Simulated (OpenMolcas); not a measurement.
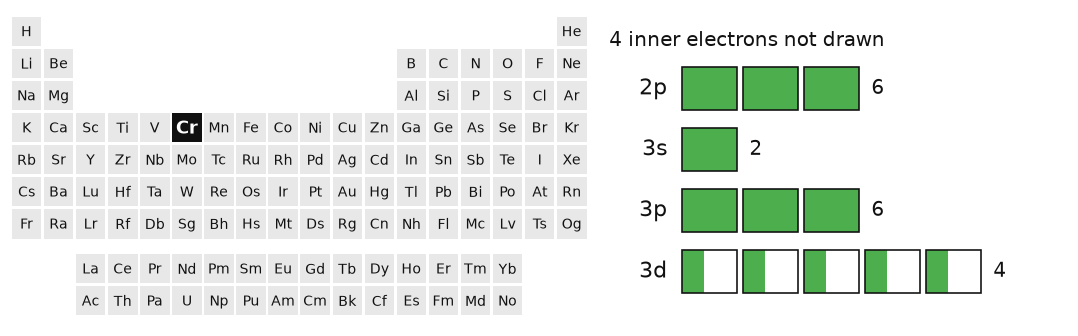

Left, the place of chromium in the periodic table; right, the outer shells of the leading configuration of the lowest level: a box for each of the 2l + 1 orbitals, shaded by the share of the shell that is filled, with the electron count at the right.

**Cr²⁺: multiconfigurational calculation (part 1 of 2)**

Cr²⁺, among 4 point charges of −2.5 e at 2.01 Å, square (D4h), whose field is part of the energies. Computed at this level: state-averaged CASSCF, active space 4 electrons in the shell 3d, basis ANO-RCC-VTZP, DKH2 scalar Hamiltonian, spin-orbit coupling by RASSI with atomic mean-field integrals (OpenMolcas).

Input:
```
&GATEWAY
Coord
1

Cr 0.0 0.0 0.0
Basis=ANO-RCC-VTZP
Group=XYZ
NoMove
AngMom=0.0 0.0 0.0
AMFI
XField
2 Angstrom 0
2.010000 0.000000 0.000000 -2.500000
0.000000 2.010000 0.000000 -2.500000
&SEWARD
&RASSCF
FileOrb=start.orb
Symmetry=1
Spin=5
nActEl=4 0 0
Inactive=3 6
Ras2=5 0
CIRoot=5 5 1
SDav=5
CIMx=300
Iter=120 100
PrWF=0.3
OrbListing=Nothing
MaxOrb=0
SupSym
1
15 4 5 6 7 8 12 13 14 15 16 17 18 19 20 21
0
>>> COPY $Project.JobIph JOB001
&RASSCF
FileOrb=start.orb
Symmetry=1
Spin=3
nActEl=4 0 0
Inactive=3 6
Ras2=5 0
CIRoot=45 45 1
SDav=45
CIMx=300
Iter=120 100
PrWF=0.3
OrbListing=Nothing
MaxOrb=0
SupSym
1
15 4 5 6 7 8 12 13 14 15 16 17 18 19 20 21
0
>>> COPY $Project.JobIph JOB002
&RASSCF
FileOrb=start.orb
Symmetry=1
Spin=1
nActEl=4 0 0
Inactive=3 6
Ras2=5 0
CIRoot=50 50 1
SDav=50
CIMx=300
Iter=120 100
PrWF=0.3
OrbListing=Nothing
MaxOrb=0
SupSym
1
15 4 5 6 7 8 12 13 14 15 16 17 18 19 20 21
0
>>> COPY $Project.JobIph JOB003
&RASSI
NrOfJobIphs=3 5 45 50
1 2 3 4 5
1 2 3 4 5 6 7 8 9 10 11 12 13 14 15 16 17 18 19 20 21 22 23 24 25 26 27
28 29 30 31 32 33 34 35 36 37 38 39 40 41 42 43 44 45
1 2 3 4 5 6 7 8 9 10 11 12 13 14 15 16 17 18 19 20 21 22 23 24 25 26 27
28 29 30 31 32 33 34 35 36 37 38 39 40 41 42 43 44 45 46 47 48 49 50
IphNames
JOB001
JOB002
JOB003
EJob
SpinOrbit
DIPRint=1.0
SOCoupling=1000.0
Subsets=2
Property=9
'ANGMOM' 1 'ANGMOM' 2 'ANGMOM' 3 'MLTPL  1' 1 'MLTPL  1' 2 'MLTPL  1' 3
'AMFI' 1 'AMFI' 2 'AMFI' 3
SOProperty=3
'ANGMOM' 1 'ANGMOM' 2 'ANGMOM' 3
```

The file start.orb holds starting orbitals from an earlier step. A driver script formed the levels outside the program, from RASSI's spin-orbit matrix and the active-space energies, averaged over the components of each term or state.

Run as:
```bash
OMP_NUM_THREADS=1 MOLCAS_MEM=1689 MOLCAS_PROJECT=a pymolcas a.inp > a.log  # once for each step of the input, in one work folder
```

Output (extracts):
```
--- SEWARD ---
Basis set label: CR.ANO-RCC...6S5P3D2F1G.

      Electronic valence basis set:
      ------------------
      Associated Effective Charge  24.000000 au
      Associated Actual Charge     24.000000 au
      Nuclear Model: Point charge

      Shell  nPrim  nBasis  Cartesian Spherical Contaminant
         s      21       6        X
         p      15       5        X
         d      10       3                 X
         f       6       2                 X
         g       4       1                 X
                  Relativistic Douglas-Kroll-Hess integrals:
                    - DKH order of Hamiltonian: 2
                    - DKH order of Properties : 0
                  Atomic mean-field integrals
--- RASSCF ---
Wave function specifications:
      -----------------------------

      Number of closed shell electrons          18
      Number of electrons in active shells       4
      Max number of holes in RAS1 space          0
      Max nr of electrons in RAS3 space          0
      Number of inactive orbitals                9
      Number of active orbitals                  5
      Number of secondary orbitals              45
      Spin quantum number                      2.0
      State symmetry                             1
Orbital specifications:
      -----------------------

      Symmetry species                           1   2
                                                ag  au
      Frozen orbitals                            0   0
      Inactive orbitals                          3   6
      Active orbitals                            5   0
      RAS1 orbitals                              0   0
      RAS2 orbitals                              5   0
      RAS3 orbitals                              0   0
      Secondary orbitals                        22  23
      Deleted orbitals                           0   0
      Number of basis functions                 30  29
      Number of CSFs                             5
      Number of root(s) required                 5
      Iter CI   SX   CI       RASSCF       Energy    max ROT     max BLB   max BLB  Level Ln srch  Step   QN
          iter iter root      energy       change     param      element    value   shift minimum  type update
 Nr of preliminary CI iterations:   1
      Total energies have been shifted. Add                -1000.00 au
        1   1   14    0   -54.06863545    0.00E+00   2.25E-01*   8  16 1  2.23E-01*  0.00   0.00    SX    NO
        2   1   16    0   -54.13231660   -6.37E-02* -1.61E-01*   6  12 2  1.78E-01*  0.00   0.00    SX    NO
        3   1   14    0   -54.12582725    6.49E-03* -1.49E-01*   5  11 2 -1.41E-01*  0.00   0.00    SX    NO
        4   1   16    0   -54.13955001   -1.37E-02*  1.37E-01*   6  12 2  1.32E-01*  0.00   0.00    SX    NO
        5   1   14    0   -54.13317936    6.37E-03*  4.25E-02    6  12 2 -1.22E-01*  0.00   0.47    LS   YES
        6   1   14    0   -54.15272235   -1.95E-02* -5.52E-02    6  12 2 -4.14E-02*  0.00   1.72    SX   YES
        7   1   15    0   -54.15590866   -3.19E-03* -1.69E-02    6  12 2  3.28E-02*  0.00   0.66    QN   YES
        8   1   11    0   -54.15706552   -1.16E-03* -2.05E-03    5  13 1  1.27E-03*  0.00   0.96    QN   YES
        9   1    9    0   -54.15707313   -7.61E-06*  1.97E-04    5  18 1 -3.44E-04*  0.00   1.09    QN   YES
       10   1    8    0   -54.15707338   -2.54E-07*  2.79E-05    6  12 2  6.34E-05   0.00   0.97    QN   YES
       11   1    6    0   -54.15707338   -3.49E-09   4.51E-06    3  10 1  4.97E-06   0.00   1.02    QN   YES
      Convergence after 11 iterations
       12   1    6    0   -54.15707338   -4.12E-11   4.51E-06    4  17 1 -1.28E-06   0.00   1.02    QN   YES
      Natural orbitals and occupation numbers for root  1
      sym 1:   1.000000   1.000000   1.000000  -0.000000   1.000000
      Natural orbitals and occupation numbers for root  2
      sym 1:   0.000000   1.000000   1.000000   1.000000   1.000000
      Natural orbitals and occupation numbers for root  3
      sym 1:   1.000000   1.000000   1.000000  -0.000000   1.000000
::    RASSCF root number  1 Total energy:  -1054.21723610
::    RASSCF root number  2 Total energy:  -1054.19074447
::    RASSCF root number  3 Total energy:  -1054.12794890
::    RASSCF root number  4 Total energy:  -1054.12794890
::    RASSCF root number  5 Total energy:  -1054.12148856
--- RASSCF ---
Wave function specifications:
      -----------------------------

      Number of closed shell electrons          18
      Number of electrons in active shells       4
      Max number of holes in RAS1 space          0
      Max nr of electrons in RAS3 space          0
      Number of inactive orbitals                9
      Number of active orbitals                  5
      Number of secondary orbitals              45
      Spin quantum number                      1.0
      State symmetry                             1
Orbital specifications:
      -----------------------

      Symmetry species                           1   2
                                                ag  au
      Frozen orbitals                            0   0
      Inactive orbitals                          3   6
      Active orbitals                            5   0
      RAS1 orbitals                              0   0
      RAS2 orbitals                              5   0
      RAS3 orbitals                              0   0
      Secondary orbitals                        22  23
      Deleted orbitals                           0   0
      Number of basis functions                 30  29
      Number of CSFs                            45
      Number of root(s) required                45
      Iter CI   SX   CI       RASSCF       Energy    max ROT     max BLB   max BLB  Level Ln srch  Step   QN
          iter iter root      energy       change     param      element    value   shift minimum  type update
 Nr of preliminary CI iterations:   1
      Total energies have been shifted. Add                -1000.00 au
        1   1   13    0   -54.02009004    0.00E+00   3.79E-02    6  14 1 -1.69E-02*  0.00   0.00    SX    NO
        2   1   14    0   -54.02036592   -2.76E-04* -3.28E-02    4  12 2 -3.19E-02*  0.00   0.00    SX    NO
        3   1   15    0   -54.02036228    3.64E-06*  3.51E-02    4  12 2  3.15E-02*  0.00   0.00    SX    NO
        4   1   14    0   -54.01995953    4.03E-04* -3.69E-02    4  12 2 -3.51E-02*  0.00   0.00    SX    NO
        5   1   15    0   -54.01994916    1.04E-05*  2.45E-02    4  12 2  3.72E-02*  0.00   0.50    SX   YES
        6   1   14    0   -54.02160680   -1.66E-03* -5.44E-03    4  12 2 -1.03E-02*  0.00   0.76    QN   YES
        7   1   11    0   -54.02179257   -1.86E-04* -6.70E-04    5  11 2 -8.04E-04*  0.00   1.11    QN   YES
        8   1    8    0   -54.02179444   -1.87E-06* -2.52E-05    4  12 2  3.00E-05   0.00   0.98    QN   YES
        9   1    6    0   -54.02179444   -3.63E-09   3.11E-06    4  12 2  1.23E-05   0.00   0.98    QN   YES
      Convergence after  9 iterations
       10   1    6    0   -54.02179444   -1.15E-10   3.11E-06    6  14 1  5.28E-07   0.00   0.98    QN   YES
      Natural orbitals and occupation numbers for root  1
      sym 1:   0.066332   0.830211   1.583000   1.136565   0.383891
      Natural orbitals and occupation numbers for root  2
      sym 1:   0.066332   0.830211   1.583000   1.136565   0.383891
      Natural orbitals and occupation numbers for root  3
      sym 1:   0.990513   0.990513   1.173548   0.045222   0.800204
::    RASSCF root number  1 Total energy:  -1054.12797312
::    RASSCF root number  2 Total energy:  -1054.12797312
::    RASSCF root number  3 Total energy:  -1054.12265217
::    RASSCF root number  4 Total energy:  -1054.12230048
::    RASSCF root number  5 Total energy:  -1054.11397839
::    RASSCF root number  6 Total energy:  -1054.11397839
::    RASSCF root number  7 Total energy:  -1054.11332536
::    RASSCF root number  8 Total energy:  -1054.10719055
::    RASSCF root number  9 Total energy:  -1054.09667083
::    RASSCF root number 10 Total energy:  -1054.09484056
::    RASSCF root number 11 Total energy:  -1054.09324349
::    RASSCF root number 12 Total energy:  -1054.09324349
::    RASSCF root number 13 Total energy:  -1054.08784975
::    RASSCF root number 14 Total energy:  -1054.08784975
::    RASSCF root number 15 Total energy:  -1054.08747829
::    RASSCF root number 16 Total energy:  -1054.08440492
::    RASSCF root number 17 Total energy:  -1054.07687250
::    RASSCF root number 18 Total energy:  -1054.06900611
::    RASSCF root number 19 Total energy:  -1054.06900611
::    RASSCF root number 20 Total energy:  -1054.05370243
::    RASSCF root number 21 Total energy:  -1054.05232475
::    RASSCF root number 22 Total energy:  -1054.04863974
::    RASSCF root number 23 Total energy:  -1054.04863973
::    RASSCF root number 24 Total energy:  -1054.04088493
::    RASSCF root number 25 Total energy:  -1054.02505481
::    RASSCF root number 26 Total energy:  -1054.02505481
::    RASSCF root number 27 Total energy:  -1054.02044685
::    RASSCF root number 28 Total energy:  -1054.01997126
::    RASSCF root number 29 Total energy:  -1054.01010322
::    RASSCF root number 30 Total energy:  -1054.01010322
--- RASSCF ---
Wave function specifications:
      -----------------------------

      Number of closed shell electrons          18
      Number of electrons in active shells       4
      Max number of holes in RAS1 space          0
      Max nr of electrons in RAS3 space          0
      Number of inactive orbitals                9
      Number of active orbitals                  5
      Number of secondary orbitals              45
      Spin quantum number                      0.0
      State symmetry                             1
Orbital specifications:
      -----------------------

      Symmetry species                           1   2
                                                ag  au
      Frozen orbitals                            0   0
      Inactive orbitals                          3   6
      Active orbitals                            5   0
      RAS1 orbitals                              0   0
      RAS2 orbitals                              5   0
      RAS3 orbitals                              0   0
      Secondary orbitals                        22  23
      Deleted orbitals                           0   0
      Number of basis functions                 30  29
      Number of CSFs                            50
      Number of root(s) required                50
      Iter CI   SX   CI       RASSCF       Energy    max ROT     max BLB   max BLB  Level Ln srch  Step   QN
          iter iter root      energy       change     param      element    value   shift minimum  type update
 Nr of preliminary CI iterations:   1
      Total energies have been shifted. Add                -1000.00 au
        1   1   11    0   -53.95501250    0.00E+00  -1.54E-02    8  12 1 -6.70E-03*  0.00   0.00    SX    NO
        2   1   14    0   -53.95510255   -9.01E-05* -1.45E-02    4  12 2 -1.59E-02*  0.00   0.00    SX    NO
        3   1   14    0   -53.95506603    3.65E-05* -1.58E-02    4  12 2  1.60E-02*  0.00   0.00    SX    NO
        4   1   14    0   -53.95497045    9.56E-05* -1.70E-02    4  12 2 -1.81E-02*  0.00   0.00    SX    NO
        5   1   14    0   -53.95491538    5.51E-05*  1.22E-02    4  12 2  1.96E-02*  0.00   0.48    SX   YES
        6   1   13    0   -53.95536438   -4.49E-04* -3.30E-03    4  12 2 -7.20E-03*  0.00   0.72    QN   YES
        7   1   10    0   -53.95544380   -7.94E-05*  2.37E-04    4  12 2 -2.97E-04*  0.00   1.06    QN   YES
        8   1    7    0   -53.95544404   -2.45E-07* -1.06E-05    1  12 2  1.16E-05   0.00   0.98    QN   YES
        9   1    5    0   -53.95544404   -5.58E-10   1.08E-06    4  12 2  4.82E-06   0.00   0.90    QN   YES
      Convergence after  9 iterations
       10   1    5    0   -53.95544404   -1.77E-11   1.08E-06    3  10 1  3.52E-07   0.00   0.90    QN   YES
      Natural orbitals and occupation numbers for root  1
      sym 1:   0.192030   1.776020   1.776020   0.086224   0.169705
      Natural orbitals and occupation numbers for root  2
      sym 1:   0.868361   1.654058   1.120781   0.042532   0.314268
      Natural orbitals and occupation numbers for root  3
      sym 1:   0.042532   1.120781   1.654058   0.868361   0.314268
::    RASSCF root number  1 Total energy:  -1054.09937953
::    RASSCF root number  2 Total energy:  -1054.09242719
::    RASSCF root number  3 Total energy:  -1054.09242719
::    RASSCF root number  4 Total energy:  -1054.08226250
::    RASSCF root number  5 Total energy:  -1054.07473504
::    RASSCF root number  6 Total energy:  -1054.07080248
::    RASSCF root number  7 Total energy:  -1054.06445775
::    RASSCF root number  8 Total energy:  -1054.06445775
::    RASSCF root number  9 Total energy:  -1054.05776717
::    RASSCF root number 10 Total energy:  -1054.05395744
::    RASSCF root number 11 Total energy:  -1054.05289467
::    RASSCF root number 12 Total energy:  -1054.05095113
::    RASSCF root number 13 Total energy:  -1054.04990342
::    RASSCF root number 14 Total energy:  -1054.04990342
::    RASSCF root number 15 Total energy:  -1054.02348554
::    RASSCF root number 16 Total energy:  -1054.02348554
::    RASSCF root number 17 Total energy:  -1054.01777005
::    RASSCF root number 18 Total energy:  -1054.01776209
::    RASSCF root number 19 Total energy:  -1054.00822861
::    RASSCF root number 20 Total energy:  -1054.00822861
::    RASSCF root number 21 Total energy:  -1054.00433925
::    RASSCF root number 22 Total energy:  -1054.00316999
::    RASSCF root number 23 Total energy:  -1053.99631555
::    RASSCF root number 24 Total energy:  -1053.99417647
::    RASSCF root number 25 Total energy:  -1053.99417647
::    RASSCF root number 26 Total energy:  -1053.98962136
::    RASSCF root number 27 Total energy:  -1053.98671435
::    RASSCF root number 28 Total energy:  -1053.98239305
::    RASSCF root number 29 Total energy:  -1053.96276815
::    RASSCF root number 30 Total energy:  -1053.96216662
```

(Continued in part 2.) Outcome of the run: converged.

The OpenMolcas run behind this needed 18 s (wall time) on one thread of Intel Xeon 6975P-C (Granite Rapids). The host was shared with other jobs.
